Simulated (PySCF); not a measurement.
# C3H6 (cyclopropane): r2SCAN/def2-SVPD

What is the energy change on altering one bond length of C3H6 (cyclopropane) at r2SCAN/def2-SVPD? 

Program for the calculation: PySCF 2.14.0.

1 further run of the same task is left out (set aside as unsound or not needed).

### 1 The system as given

C3H6 has 9 atoms, charge 0, and is taken as a singlet. SMILES: `C1CC1`. Geometry: relaxed at PBE0-D4/def2-TZVP.

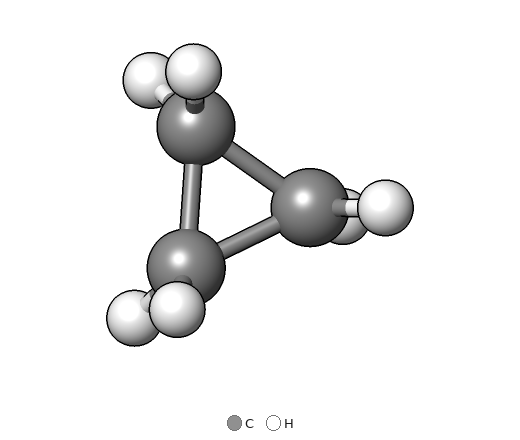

The structure, seen from a chosen angle (carbon grey, hydrogen white).

### 2 The energy at r2SCAN/def2-SVPD

The input, job.py:

```python
from pyscf import gto, dft

mol = gto.M(
    atom='''
C     -0.978689     0.036472    -1.296352
C      1.383468     0.887415     0.007370
C     -0.349032    -0.952989     1.278211
H     -2.519761     1.372319    -1.462270
H     -0.793307    -1.236637    -2.887502
H      1.447719     2.801897     0.727356
H      3.174362     0.192752    -0.697498
H      0.264562    -2.898651     1.436759
H     -1.462081    -0.289884     2.861990
''',
    max_memory=1860,
    unit='bohr',
    basis='def2-svpd',
    verbose=4,
)

mf = dft.RKS(mol, xc='r2scan')
mf.conv_tol = 1e-10
mf.grids.level = 5
mf.kernel()
if not mf.converged:
    mf = mf.newton().run(mf.mo_coeff, mf.mo_occ)

e_final = mf.e_tot
print('E(%s) = %.9f' % ('R2SCAN', e_final))
```

On the command line:

```
OMP_NUM_THREADS=1 python job.py
```

Output:

```text
PySCF version 2.14.0

[INPUT] num. atoms = 9
[INPUT] num. electrons = 24
[INPUT] charge = 0
[INPUT] spin (= nelec alpha-beta = 2S) = 0
[INPUT] symmetry False subgroup None
[INPUT] Mole.unit = bohr
[INPUT] Symbol           X                Y                Z      unit          X                Y                Z       unit  Magmom
[INPUT]  1 C     -0.517899915378   0.019300151237  -0.685999935731 AA   -0.978689000000   0.036472000000  -1.296352000000 Bohr   0.0
[INPUT]  2 C      0.732099737637   0.469599794629   0.003900036044 AA    1.383468000000   0.887415000000   0.007370000000 Bohr   0.0
[INPUT]  3 C     -0.184699780282  -0.504300061057   0.676400131947 AA   -0.349032000000  -0.952989000000   1.278211000000 Bohr   0.0
[INPUT]  4 H     -1.333400098165   0.726199940913  -0.773799960212 AA   -2.519761000000   1.372319000000  -1.462270000000 Bohr   0.0
[INPUT]  5 H     -0.419799985663  -0.654400118580  -1.528000254886 AA   -0.793307000000  -1.236637000000  -2.887502000000 Bohr   0.0
[INPUT]  6 H      0.766099902616   1.482700039745   0.384900219426 AA    1.447719000000   2.801897000000   0.727356000000 Bohr   0.0
[INPUT]  7 H      1.679800029610   0.101999965759  -0.369100046262 AA    3.174362000000   0.192752000000  -0.697498000000 Bohr   0.0
[INPUT]  8 H      0.140000181275  -1.533900051610   0.760300120384 AA    0.264562000000  -2.898651000000   1.436759000000 Bohr   0.0
[INPUT]  9 H     -0.773699945719  -0.153400006610   1.514499885881 AA   -1.462081000000  -0.289884000000   2.861990000000 Bohr   0.0

nuclear repulsion = 76.0739118903266
number of shells = 48
number of NR pGTOs = 150
number of NR cGTOs = 108
basis = def2-svpd
ecp = {}

******** <class 'pyscf.dft.rks.RKS'> ********
method = RKS
initial guess = minao
damping factor = 0
level_shift factor = 0
DIIS = <class 'pyscf.scf.diis.CDIIS'>
diis_start_cycle = 1
diis_space = 8
diis_damp = 0
SCF conv_tol = 1e-10
SCF conv_tol_grad = None
SCF max_cycles = 50
direct_scf = True
direct_scf_tol = 1e-13
XC library pyscf.dft.libxc version 7.0.0
    S. Lehtola, C. Steigemann, M. J.T. Oliveira, and M. A.L. Marques.,  SoftwareX 7, 1–5 (2018)
XC functionals = r2scan
    J. W. Furness, A. D. Kaplan, J. Ning, J. P. Perdew, and J. Sun.,  J. Phys. Chem. Lett. 11, 8208-8215 (2020)
    J. W. Furness, A. D. Kaplan, J. Ning, J. P. Perdew, and J. Sun.,  J. Phys. Chem. Lett. 11, 9248-9248 (2020)
    J. W. Furness, A. D. Kaplan, J. Ning, J. P. Perdew, and J. Sun.,  J. Phys. Chem. Lett. 11, 8208-8215 (2020)
    J. W. Furness, A. D. Kaplan, J. Ning, J. P. Perdew, and J. Sun.,  J. Phys. Chem. Lett. 11, 9248-9248 (2020)
radial grids:
    Treutler-Ahlrichs [JCP 102, 346 (1995); DOI:10.1063/1.469408] (M4) radial grids

becke partition: Becke, JCP 88, 2547 (1988); DOI:10.1063/1.454033
pruning grids: <function nwchem_prune>
grids dens level: 5
symmetrized grids: False
atomic radii adjust function: <function treutler_atomic_radii_adjust>
small_rho_cutoff = 0
Set gradient conv threshold to 1e-05
Initial guess from minao.
tot grids = 270176
init E= -117.851653584474
  HOMO = -0.366631477988607  LUMO = 0.0100154411984947  gap/eV = 10.24908
cycle= 1 E= -117.698742195555  delta_E= 0.153  |g|= 0.349  |ddm|= 3.91
  HOMO = -0.189966279353095  LUMO = 0.0701264942948887  gap/eV = 7.07748
cycle= 2 E= -117.669790875604  delta_E= 0.029  |g|= 0.491  |ddm|= 0.842
  HOMO = -0.268528708216712  LUMO = 0.0495543387088229  gap/eV = 8.65548
cycle= 3 E= -117.734710199503  delta_E= -0.0649  |g|= 0.0229  |ddm|= 0.478
  HOMO = -0.269944877041524  LUMO = 0.0484146083856678  gap/eV = 8.66300
cycle= 4 E= -117.734831724647  delta_E= -0.000122  |g|= 0.00326  |ddm|= 0.101
  HOMO = -0.270378943754643  LUMO = 0.0481169678031952  gap/eV = 8.66672
cycle= 5 E= -117.73483435697  delta_E= -2.63e-06  |g|= 0.000281  |ddm|= 0.0177
  HOMO = -0.270464973953988  LUMO = 0.0480650666543445  gap/eV = 8.66764
cycle= 6 E= -117.734834378876  delta_E= -2.19e-08  |g|= 1.53e-05  |ddm|= 0.000469
  HOMO = -0.270469699751247  LUMO = 0.0480599924181377  gap/eV = 8.66763
cycle= 7 E= -117.734834378939  delta_E= -6.34e-11  |g|= 7.8e-06  |ddm|= 7.11e-05
  HOMO = -0.270469349826881  LUMO = 0.0480600933151774  gap/eV = 8.66763
Extra cycle  E= -117.734834378918  delta_E= 2.14e-11  |g|= 1.19e-05  |ddm|= 3.52e-05
converged SCF energy = -117.734834378918
E(R2SCAN) = -117.734834379
```

Run time: 99 s. Hardware: 1 thread of Intel Xeon at 2.50GHz (Skylake/Cascade Lake), shared host; peak memory 0.6 GiB.

### 3 The distorted shape

The input, input.py:

```python
from pyscf import gto, dft

mol = gto.M(
    atom='''
C     -1.034296     0.418355    -0.819070
C      1.327861     1.269299     0.484652
C     -0.404639    -0.571105     1.755493
H     -2.575368     1.754203    -0.984988
H     -0.793307    -1.236637    -2.887502
H      1.392112     3.183780     1.204638
H      3.118755     0.574635    -0.220215
H      0.208955    -2.516767     1.914041
H     -1.517688     0.091999     3.339273
''',
    basis='def2-svpd',
    verbose=4,
    max_memory=1860,
    unit='bohr',
    spin=0,
)

mf = dft.RKS(mol)
mf.xc = 'r2scan'
mf.grids.level = 5
mf.conv_tol = 1e-10
mf.kernel()
if not mf.converged:
    mf = mf.newton().run(mf.mo_coeff, mf.mo_occ)

e_final = mf.e_tot
print('E(%s) = %.9f' % ('R2SCAN', e_final))
```

On the command line:

```
OMP_NUM_THREADS=1 python input.py
```

Output:

```text
PySCF version 2.14.0

[INPUT] num. atoms = 9
[INPUT] num. electrons = 24
[INPUT] charge = 0
[INPUT] spin (= nelec alpha-beta = 2S) = 0
[INPUT] symmetry False subgroup None
[INPUT] Mole.unit = bohr
[INPUT] Symbol           X                Y                Z      unit          X                Y                Z       unit  Magmom
[INPUT]  1 C     -0.547325872546   0.221383932074  -0.433433178148 AA   -1.034296000000   0.418355000000  -0.819070000000 Bohr   0.0
[INPUT]  2 C      0.702673780469   0.671684104644   0.256466793627 AA    1.327861000000   1.269299000000   0.484652000000 Bohr   0.0
[INPUT]  3 C     -0.214125737449  -0.302215751042   0.928966889530 AA   -0.404639000000  -0.571105000000   1.755493000000 Bohr   0.0
[INPUT]  4 H     -1.362826055333   0.928284250927  -0.521233202630 AA   -2.575368000000   1.754203000000  -0.984988000000 Bohr   0.0
[INPUT]  5 H     -0.419799985663  -0.654400118580  -1.528000254886 AA   -0.793307000000  -1.236637000000  -2.887502000000 Bohr   0.0
[INPUT]  6 H      0.736673945448   1.684783820583   0.637466977008 AA    1.392112000000   3.183780000000   1.204638000000 Bohr   0.0
[INPUT]  7 H      1.650374072443   0.304083746597  -0.116532759503 AA    3.118755000000   0.574635000000  -0.220215000000 Bohr   0.0
[INPUT]  8 H      0.110574224108  -1.331815741595   1.012866877967 AA    0.208955000000  -2.516767000000   1.914041000000 Bohr   0.0
[INPUT]  9 H     -0.803125902887   0.048683774227   1.767067172640 AA   -1.517688000000   0.091999000000   3.339273000000 Bohr   0.0

nuclear repulsion = 74.9950058904388
number of shells = 48
number of NR pGTOs = 150
number of NR cGTOs = 108
basis = def2-svpd
ecp = {}

******** <class 'pyscf.dft.rks.RKS'> ********
method = RKS
initial guess = minao
damping factor = 0
level_shift factor = 0
DIIS = <class 'pyscf.scf.diis.CDIIS'>
diis_start_cycle = 1
diis_space = 8
diis_damp = 0
SCF conv_tol = 1e-10
SCF conv_tol_grad = None
SCF max_cycles = 50
direct_scf = True
direct_scf_tol = 1e-13
XC library pyscf.dft.libxc version 7.0.0
    S. Lehtola, C. Steigemann, M. J.T. Oliveira, and M. A.L. Marques.,  SoftwareX 7, 1–5 (2018)
XC functionals = r2scan
    J. W. Furness, A. D. Kaplan, J. Ning, J. P. Perdew, and J. Sun.,  J. Phys. Chem. Lett. 11, 8208-8215 (2020)
    J. W. Furness, A. D. Kaplan, J. Ning, J. P. Perdew, and J. Sun.,  J. Phys. Chem. Lett. 11, 9248-9248 (2020)
    J. W. Furness, A. D. Kaplan, J. Ning, J. P. Perdew, and J. Sun.,  J. Phys. Chem. Lett. 11, 8208-8215 (2020)
    J. W. Furness, A. D. Kaplan, J. Ning, J. P. Perdew, and J. Sun.,  J. Phys. Chem. Lett. 11, 9248-9248 (2020)
radial grids:
    Treutler-Ahlrichs [JCP 102, 346 (1995); DOI:10.1063/1.469408] (M4) radial grids

becke partition: Becke, JCP 88, 2547 (1988); DOI:10.1063/1.454033
pruning grids: <function nwchem_prune>
grids dens level: 5
symmetrized grids: False
atomic radii adjust function: <function treutler_atomic_radii_adjust>
small_rho_cutoff = 0
Set gradient conv threshold to 1e-05
[... 1 set-up line as earlier in the session ...]
tot grids = 270176
init E= -117.747804891845
  HOMO = -0.348871994550479  LUMO = -0.0287634156632004  gap/eV = 8.71060
cycle= 1 E= -117.662540976734  delta_E= 0.0853  |g|= 0.344  |ddm|=  3.7
  HOMO = -0.189162302944768  LUMO = 0.0387425960838268  gap/eV = 6.20161
cycle= 2 E= -117.620756632353  delta_E= 0.0418  |g|= 0.524  |ddm|= 0.887
  HOMO = -0.267460291000417  LUMO = 0.0136823740140821  gap/eV = 7.65028
cycle= 3 E= -117.698568758542  delta_E= -0.0778  |g|= 0.0295  |ddm|= 0.52
  HOMO = -0.269238969163661  LUMO = 0.0134447058183191  gap/eV = 7.69221
cycle= 4 E= -117.6987031006  delta_E= -0.000134  |g|= 0.0177  |ddm|= 0.097
  HOMO = -0.269348381754578  LUMO = 0.0118416811619793  gap/eV = 7.65157
cycle= 5 E= -117.698780266528  delta_E= -7.72e-05  |g|= 0.00435  |ddm|= 0.0273
  HOMO = -0.269588216866554  LUMO = 0.0118236769826692  gap/eV = 7.65761
cycle= 6 E= -117.698785285895  delta_E= -5.02e-06  |g|= 0.000305  |ddm|= 0.00994
  HOMO = -0.269638969772816  LUMO = 0.0117731818556028  gap/eV = 7.65761
cycle= 7 E= -117.698785312764  delta_E= -2.69e-08  |g|= 7.87e-05  |ddm|= 0.000822
  HOMO = -0.269645989996358  LUMO = 0.0117646589703906  gap/eV = 7.65757
cycle= 8 E= -117.698785314504  delta_E= -1.74e-09  |g|= 1.5e-05  |ddm|= 0.000222
  HOMO = -0.269646866377609  LUMO = 0.0117614877312806  gap/eV = 7.65751
cycle= 9 E= -117.69878531458  delta_E= -7.63e-11  |g|= 3.49e-06  |ddm|= 4.26e-05
  HOMO = -0.269646604350783  LUMO = 0.0117621965022945  gap/eV = 7.65752
Extra cycle  E= -117.698785314583  delta_E= -2.39e-12  |g|= 2.86e-06  |ddm|= 2.02e-05
converged SCF energy = -117.698785314583
E(R2SCAN) = -117.698785315
```

It took 80 s on 1 thread of Intel Xeon at 2.50GHz (Skylake/Cascade Lake), shared host; peak memory 0.6 GiB.

### 4 Summary of results

At r2SCAN/def2-SVPD:

| quantity | value |
| --- | --- |
| first shape: total energy | -117.73483 Eh |
| first shape: dipole moment | 0.00 D |
| first shape: HOMO energy | -7.36 eV |
| first shape: LUMO energy | 1.31 eV |
| first shape: HOMO–LUMO gap | 8.67 eV |
| distorted shape: total energy | -117.69879 Eh |
| distorted shape: dipole moment | 0.32 D |
| distorted shape: HOMO energy | -7.34 eV |
| distorted shape: LUMO energy | 0.32 eV |
| distorted shape: HOMO–LUMO gap | 7.66 eV |
| energy change with the C1–H5 bond stretched from 1.083 to 1.408 Å | 0.981 eV |

With the C1–H5 bond stretched from 1.083 to 1.408 Å the energy rises by 0.98 eV (22.6 kcal/mol). The first shape isn't relaxed at this level, so the change isn't measured from a minimum. Mulliken charges (distorted shape) run from -0.23 on H4 to +0.39 on C2; in a basis this large or diffuse they mean little.
